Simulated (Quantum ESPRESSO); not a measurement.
# Band structure of ZnCu

ZnCu, cubic, space group Pm3̄m (No. 221); a = 2.945 Å. The plot shows bands calculated in Quantum ESPRESSO with the LDA functional (a plane-wave cutoff of 544 eV and 14 × 14 × 14 k-points). Zero is the Fermi level.

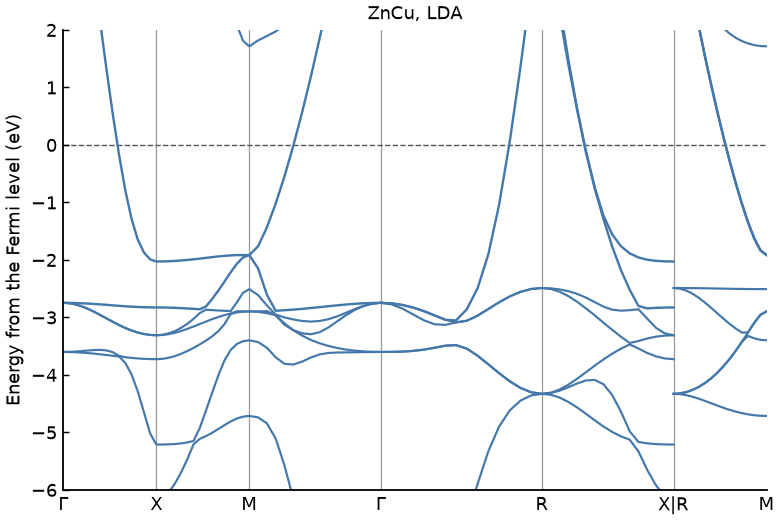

There is no gap: two bands pass through the Fermi level on the path. The lowest of them runs from −3.05 eV between Γ and R (about 47 % of the way from Γ) to 3.63 eV at R. Another, higher up, runs from −2.03 eV at X to 6.10 eV at Γ.

Wall times in the study that this comes from, which may hold more runs than are used here (Quantum ESPRESSO's pw.x, LDA, ZnCu, 2 atoms, cutoff 544.2 eV), all on 4 MPI ranks of Arm Neoverse V2, shared host:

| run | k-mesh | wall time |
| --- | --- | --- |
| SCF | 14×14×14 | 11 s |
| bands at fixed density | – | 4.8 s |

Each time is that of one step. Some steps read the files of earlier runs, which need not all be listed here.

[This study's Quantum ESPRESSO runs used version 7.5.]
